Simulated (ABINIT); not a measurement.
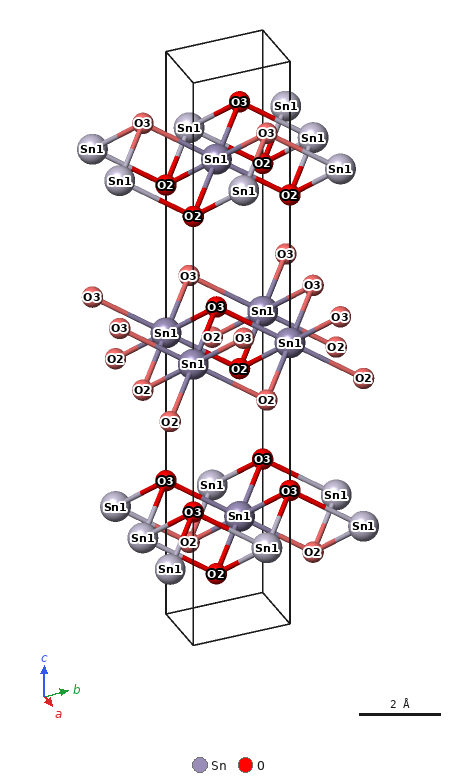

The structure as given in the input (ball-and-stick view of the cell 3 times as large as that of the calculation, set on its symmetry axes, seen slightly off an axis; neighbours outside the cell are drawn fainter; atoms are numbered from 1 in the order of the input).

# Effective mass calculation, with input and output: SnO₂ (part 1 of 2)

- system: SnO₂ (R-3m, 3 atoms in the cell)
- method: Kohn-Sham DFT of a periodic cell, LDA, PseudoDojo NC SR LDA v0.4.1 standard, no spin polarisation (ABINIT 10.8.3)

The structure derives from a Materials Project entry.

### Input
```
# Datasets
ndtset 3

# Pseudopotentials
pp_dirpath "./"
pseudos "Sn.upf, O.upf"

# Structure
acell 3*1.0 Angstrom
rprim
     1.6170930752     0.9336291223     4.8005925840
    -1.6170930752     0.9336291223     4.8005925840
     0.0000000000    -1.8672582446     4.8005925840
ntypat 2
znucl 50 8
natom 3
typat 1 2 2
xred
            1/2            1/2            1/2
   0.7628300000   0.7628300000   0.7628300000
   0.2371700000   0.2371700000   0.2371700000

# Plane-wave basis
ecut 35.0

# Exchange and correlation
ixc 7

# Bands and occupations
occopt 1

# SCF cycle
nstep 80
diemac 6.0

# Output
iomode 3
prteig 0
prtebands 0

# Dataset 1: ground state
kptopt1 1
ngkpt1 7 7 7
nshiftk1 1
shiftk1 0.0 0.0 0.0
nband1 13
tolvrs1 1.0e-14
prtden1 1
prtwf1 0

# Datasets 2 and 3: the band edges
kptopt2 0
nkpt2 2
kpt2
  -1/8 1/8 0.0
  0.0 0.0 0.0
istwfk2 2*1
nband2 18
getden2 1
kptopt3 0
nkpt3 2
kpt3
  -1/8 1/8 0.0
  0.0 0.0 0.0
istwfk3 2*1
nband3 18
getden3 1

# Dataset 2: bands at fixed density
iscf2 -2
nbdbuf2 2
tolwfr2 1.0e-20
nstep2 200

# Dataset 3: effective masses
iscf3 -3
getwfk3 2
rfelfd3 2
rfdir3 1 1 1
nqpt3 1
qpt3 0.0 0.0 0.0
tolwfr3 1.0e-20
nbdbuf3 2
nstep3 200
efmas3 1
efmas_bands3 13 13 14 14
efmas_calc_dirs3 1
efmas_n_dirs3 5
efmas_dirs3
  1 0 0
  0 1 0
  0 0 1
  1 1 0
  1 1 1
efmas_ntheta3 40
prtwf3 0
prtden3 0
prtpot3 0
```

Run on 1 thread of AMD EPYC (Zen 3), 32 GiB of memory available, shared host.

Launch command:
```bash
abinit run.abi > log 2>&1
```

### What the program printed
```
.Version 10.8.3 of ABINIT
 DATASET    1 : space group R-3 m (#166); Bravais hR (rhombohedral)
================================================================================
 Values of the parameters that define the memory need for DATASET  1.
     intxc =       0    ionmov =       0      iscf =       7    lmnmax =       6
     lnmax =       6     mgfft =      54  mpssoang =       3    mqgrid =    3001
     natom =       3  nloc_mem =       1    nspden =       1   nspinor =       1
    nsppol =       1      nsym =      12    n1xccc =    2501    ntypat =       2
    occopt =       1   xclevel =       1
       mpw =        2917          nfft =      157464          nkpt =          44
================================================================================
================================================================================

 DATASET    2 : space group R-3 m (#166); Bravais hR (rhombohedral)
================================================================================
 Values of the parameters that define the memory need for DATASET  2.
     intxc =       0    ionmov =       0      iscf =      -2    lmnmax =       6
     lnmax =       6     mgfft =      54  mpssoang =       3    mqgrid =    3001
     natom =       3  nloc_mem =       1    nspden =       1   nspinor =       1
    nsppol =       1      nsym =      12    n1xccc =    2501    ntypat =       2
    occopt =       1   xclevel =       1
       mpw =        2911          nfft =      157464          nkpt =           2
================================================================================
================================================================================

 DATASET    3 : space group R-3 m (#166); Bravais hR (rhombohedral)
================================================================================
 Values of the parameters that define the memory need for DATASET  3 (RF).
     intxc =       0      iscf =      -3    lmnmax =      18     lnmax =       6
     mgfft =      54  mpssoang =       3    mqgrid =    3001     natom =       3
  nloc_mem =       1    nspden =       1   nspinor =       1    nsppol =       1
      nsym =      12    n1xccc =    2501    ntypat =       2    occopt =       1
   xclevel =       1
      nfft =      157464          nkpt =           2
================================================================================
================================================================================

--------------------------------------------------------------------------------
------------- Echo of variables that govern the present computation ------------
--------------------------------------------------------------------------------
 -outvars: echo values of preprocessed input variables --------
            acell      1.8897261259E+00  1.8897261259E+00  1.8897261259E+00 Bohr
              amu      1.18710000E+02  1.59994000E+01
           diemac      6.00000000E+00
             ecut      3.50000000E+01 Hartree
           getden1          0
           getden2          1
           getden3          1
           getwfk1          0
           getwfk2          0
           getwfk3          2
             iscf1          7
             iscf2         -2
             iscf3         -3
              ixc           7
           jdtset        1    2    3
           kptopt1          1
           kptopt2          0
           kptopt3          0
         kptrlatt        7    0    0      0    7    0      0    0    7
          kptrlen1     4.27820825E+01
          kptrlen2     3.00000000E+01
          kptrlen3     3.00000000E+01
            natom           3
            nband1         13
            nband2         18
            nband3         18
           nbdbuf1          0
           nbdbuf2          2
           nbdbuf3          2
           ndtset           3
            ngfft          54      54      54
             nkpt1         44
             nkpt2          2
             nkpt3          2
             nqpt1          0
             nqpt2          0
             nqpt3          1
            nstep1         80
            nstep2        200
            nstep3        200
             nsym          12
           ntypat           2
        optdriver1          0
        optdriver2          0
        optdriver3          1
           prtden1          1
           prtden2          1
           prtden3          0
        prtebands           0
           prteig           0
            prtwf1          0
            prtwf2          1
            prtwf3          0
           rfelfd1          0
           rfelfd2          0
           rfelfd3          2
            rprim      1.6170930752E+00  9.3362912230E-01  4.8005925840E+00
                      -1.6170930752E+00  9.3362912230E-01  4.8005925840E+00
                       0.0000000000E+00 -1.8672582446E+00  4.8005925840E+00
           shiftk1     0.00000000E+00  0.00000000E+00  0.00000000E+00
           shiftk2     5.00000000E-01  5.00000000E-01  5.00000000E-01
           shiftk3     5.00000000E-01  5.00000000E-01  5.00000000E-01
          spgroup         166
           tolvrs1     1.00000000E-14
           tolvrs2     0.00000000E+00
           tolvrs3     0.00000000E+00
           tolwfr1     0.00000000E+00
           tolwfr2     1.00000000E-20
           tolwfr3     1.00000000E-20
            typat      1  2  2
           useylm1          0
           useylm2          0
           useylm3          1
           xangst      2.7734246398E-17 -1.3847289847E-17  7.2008888760E+00
                      -2.9264580480E-16 -3.3510088449E-18  1.0986108123E+01
                       9.4785868410E-18 -3.5726360785E-18  3.4156696294E+00
            xcart      5.2410130001E-17 -2.6167585396E-17  1.3607707839E+01
                      -5.5302042296E-16 -6.3324889624E-18  2.0760735541E+01
                       1.7911933190E-17 -6.7513037358E-18  6.4546801362E+00
             xred      5.0000000000E-01  5.0000000000E-01  5.0000000000E-01
                       7.6283000000E-01  7.6283000000E-01  7.6283000000E-01
                       2.3717000000E-01  2.3717000000E-01  2.3717000000E-01
            znucl       50.00000    8.00000

================================================================================

 chkinp: Checking input parameters for consistency, jdtset=   1.

 chkinp: Checking input parameters for consistency, jdtset=   2.

 chkinp: Checking input parameters for consistency, jdtset=   3.

================================================================================
== DATASET  1 ==================================================================

--- !DatasetInfo
iteration_state: {dtset: 1, }
dimensions: {natom: 3, nkpt: 44, mband: 13, nsppol: 1, nspinor: 1, nspden: 1, mpw: 2917, }
cutoff_energies: {ecut:  35.0, pawecutdg:  -1.0, }
electrons: {nelect:   2.60000000E+01, charge:   0.00000000E+00, occopt:   1.00000000E+00, tsmear:   1.00000000E-02, }
meta: {optdriver: 0, ionmov: 0, optcell: 0, iscf: 7, paral_kgb: 0, }
...

 Exchange-correlation functional for the present dataset will be:
  LDA: Perdew-Wang 92 LSD fit to Ceperley-Alder data - ixc=7
  J.P.Perdew and Y.Wang, PRB 45, 13244 (1992)

 Real(R)+Recip(G) space primitive vectors, cartesian coordinates (Bohr,Bohr^-1):
 R(1)=  3.0558630  1.7643033  9.0718052  G(1)=  0.1636199  0.0944660  0.0367439
 R(2)= -3.0558630  1.7643033  9.0718052  G(2)= -0.1636199  0.0944660  0.0367439
 R(3)=  0.0000000 -3.5286067  9.0718052  G(3)=  0.0000000 -0.1889320  0.0367439
 Unit cell volume ucvol=  2.9346216E+02 bohr^3
 Angles (23,13,12)=  3.65937182E+01  3.65937182E+01  3.65937182E+01 degrees

 getcut: wavevector=  0.0000  0.0000  0.0000  ngfft=  54  54  54
         ecut(hartree)=     35.000   => boxcut(ratio)=   2.08367

--- Pseudopotential description ------------------------------------------------
- pspini: atom type   1  psp file is ./Sn.upf
  50.00000  14.00000  180309                  znucl, zion, pspdat
12 -1012 2 -1 1608                            pspcod,pspxc,lmax,lloc,mmax
     nproj     2     2     2

- pspini: atom type   2  psp file is ./O.upf
   8.00000   6.00000  201201                  znucl, zion, pspdat
12 -1012 2 -1 926                             pspcod,pspxc,lmax,lloc,mmax
     nproj     2     2     1

   1.17083060E+03                                ecore*ucvol(ha*bohr**3)
--------------------------------------------------------------------------------

================================================================================

--- !BeginCycle
iteration_state: {dtset: 1, }
solver: {iscf: 7, nstep: 80, nline: 4, wfoptalg: 0, }
tolerances: {tolvrs: 1.00E-14, }
...

     iter   Etot(hartree)      deltaE(h)  residm     vres2
 ETOT  1  -110.83075260711    -1.108E+02 3.086E-01 6.245E+02
 ETOT  2  -111.56928271411    -7.385E-01 1.783E-01 9.884E+01
 ETOT  3  -111.58647262913    -1.719E-02 5.497E-03 7.167E+01
 ETOT  4  -111.59104595141    -4.573E-03 5.377E-04 3.943E+01
 ETOT  5  -111.59517457392    -4.129E-03 1.105E-04 3.978E-02
 ETOT  6  -111.59520055637    -2.598E-05 4.413E-05 7.964E-03
 ETOT  7  -111.59520239970    -1.843E-06 4.597E-06 3.197E-03
 ETOT  8  -111.59520284396    -4.443E-07 2.027E-06 9.753E-04
 ETOT  9  -111.59520298720    -1.432E-07 3.333E-07 3.157E-05
 ETOT 10  -111.59520299935    -1.215E-08 1.698E-07 6.118E-08
 ETOT 11  -111.59520300112    -1.775E-09 2.764E-08 1.342E-07
 ETOT 12  -111.59520300154    -4.186E-10 1.352E-08 3.058E-09
 ETOT 13  -111.59520300164    -9.555E-11 2.249E-09 1.425E-08
 ETOT 14  -111.59520300166    -2.525E-11 1.127E-09 1.169E-09
 ETOT 15  -111.59520300167    -7.589E-12 1.874E-10 6.830E-10
 ETOT 16  -111.59520300168    -5.599E-12 9.639E-11 1.291E-10
 ETOT 17  -111.59520300167     3.780E-12 1.598E-11 2.296E-11
 ETOT 18  -111.59520300167     3.411E-13 8.438E-12 1.915E-12
 ETOT 19  -111.59520300168    -4.619E-12 1.397E-12 1.118E-13
 ETOT 20  -111.59520300167     7.091E-12 7.516E-13 4.658E-15

 At SCF step   20       vres2   =  4.66E-15 < tolvrs=  1.00E-14 =>converged.

 Cartesian components of stress tensor (hartree/bohr^3)
  sigma(1 1)=  3.66144389E-04  sigma(3 2)=  0.00000000E+00
  sigma(2 2)=  3.66144388E-04  sigma(3 1)=  0.00000000E+00
  sigma(3 3)=  2.94512745E-04  sigma(2 1)=  0.00000000E+00

--- !ResultsGS
iteration_state: {dtset: 1, }
comment   : Summary of ground state results
lattice_vectors:
- [  3.0558630,   1.7643033,   9.0718052, ]
- [ -3.0558630,   1.7643033,   9.0718052, ]
- [  0.0000000,  -3.5286067,   9.0718052, ]
lattice_lengths: [   9.73390,    9.73390,    9.73390, ]
lattice_angles: [ 36.594,  36.594,  36.594, ] # degrees, (23, 13, 12)
lattice_volume:   2.9346216E+02
convergence: {deltae:  7.091E-12, res2:  4.658E-15, residm:  7.516E-13, diffor: null, }
etotal    :  -1.11595203E+02
entropy   :   0.00000000E+00
fermie    :   6.44990061E-02
cartesian_stress_tensor: # hartree/bohr^3
- [  3.66144389E-04,   0.00000000E+00,   0.00000000E+00, ]
- [  0.00000000E+00,   3.66144388E-04,   0.00000000E+00, ]
- [  0.00000000E+00,   0.00000000E+00,   2.94512745E-04, ]
pressure_GPa:  -1.0070E+01
xred      :
- [  5.0000E-01,   5.0000E-01,   5.0000E-01, Sn]
- [  7.6283E-01,   7.6283E-01,   7.6283E-01,  O]
- [  2.3717E-01,   2.3717E-01,   2.3717E-01,  O]
cartesian_forces: # hartree/bohr
- [  7.56894079E-19,   1.15648232E-18,  -0.00000000E+00, ]
- [ -4.18114809E-18,   2.75887975E-19,   1.28514214E-02, ]
- [  3.42425401E-18,  -1.43237029E-18,  -1.28514214E-02, ]
force_length_stats: {min:   1.38215050E-18, max:   1.28514214E-02, mean:   8.56761429E-03, }
...

 Integrated electronic density in atomic spheres:
 ------------------------------------------------
 Atom  Sphere_radius  Integrated_density
    1        2.00000         10.46701745
    2        2.00000          6.15025216
    3        2.00000          6.15025216
================================================================================

 ----iterations are completed or convergence reached----

 Mean square residual over all n,k,spin=   13.284E-16; max=  75.160E-14
 reduced coordinates (array xred) for    3 atoms
       0.500000000000      0.500000000000      0.500000000000
       0.762830000000      0.762830000000      0.762830000000
       0.237170000000      0.237170000000      0.237170000000
 rms dE/dt=  9.5192E-02; max dE/dt=  1.1659E-01; dE/dt below (all hartree)
    1       0.000000000000      0.000000000000      0.000000000000
    2      -0.116585592133     -0.116585592133     -0.116585592133
    3       0.116585592133      0.116585592133      0.116585592133

 cartesian coordinates (angstrom) at end:
    1      0.00000000000000    -0.00000000000000     7.20088887600000
    2     -0.00000000000000    -0.00000000000000    10.98610812255816
    3      0.00000000000000    -0.00000000000000     3.41566962944184

 cartesian forces (hartree/bohr) at end:
    1      0.00000000000000     0.00000000000000    -0.00000000000000
    2     -0.00000000000000     0.00000000000000     0.01285142143500
    3      0.00000000000000    -0.00000000000000    -0.01285142143500
 frms,max,avg= 6.0582182E-03 1.2851421E-02   0.000E+00  0.000E+00  0.000E+00 h/b

 cartesian forces (eV/Angstrom) at end:
    1      0.00000000000000     0.00000000000000    -0.00000000000000
    2     -0.00000000000000     0.00000000000000     0.66084666064567
    3      0.00000000000000    -0.00000000000000    -0.66084666064567
 frms,max,avg= 3.1152610E-01 6.6084666E-01   0.000E+00  0.000E+00  0.000E+00 e/A
 length scales=  1.889726125908  1.889726125908  1.889726125908 bohr
              =  1.000000000000  1.000000000000  1.000000000000 angstroms
 Fermi (or HOMO) energy (hartree) =   0.06450   Average Vxc (hartree)=  -0.39535
 Eigenvalues (hartree) for nkpt=  44  k points:
 kpt#   1, nband= 13, wtk=  0.00292, kpt=  0.0000  0.0000  0.0000 (reduced coord)
  -0.66645   -0.66159   -0.66159   -0.65322   -0.65322   -0.58658   -0.51608   -0.07962
   0.01693    0.01693    0.03049    0.03049    0.06061
 prteigrs : prtvol=0 or 1, do not print more k-points.

--- !EnergyTerms
iteration_state     : {dtset: 1, }
comment             : Components of total free energy in Hartree
kinetic             :  6.93515858937518E+01
hartree             :  3.32375218999253E+01
xc                  : -2.99760101818330E+01
Ewald energy        : -6.52851045359770E+01
psp_core            :  3.98971576056523E+00
local_psp           : -9.49976054048642E+01
non_local_psp       : -2.79153064332376E+01
total_energy        : -1.11595203001670E+02
total_energy_eV     : -3.03666017207709E+03
band_energy         : -8.97826991076187E+00
...

 Cartesian components of stress tensor (hartree/bohr^3)
  sigma(1 1)=  3.66144389E-04  sigma(3 2)=  0.00000000E+00
  sigma(2 2)=  3.66144388E-04  sigma(3 1)=  0.00000000E+00
  sigma(3 3)=  2.94512745E-04  sigma(2 1)=  0.00000000E+00

-Cartesian components of stress tensor (GPa)         [Pressure= -1.0070E+01 GPa]
- sigma(1 1)=  1.07723398E+01  sigma(3 2)=  0.00000000E+00
- sigma(2 2)=  1.07723398E+01  sigma(3 1)=  0.00000000E+00
- sigma(3 3)=  8.66486412E+00  sigma(2 1)=  0.00000000E+00

================================================================================
== DATASET  2 ==================================================================
```
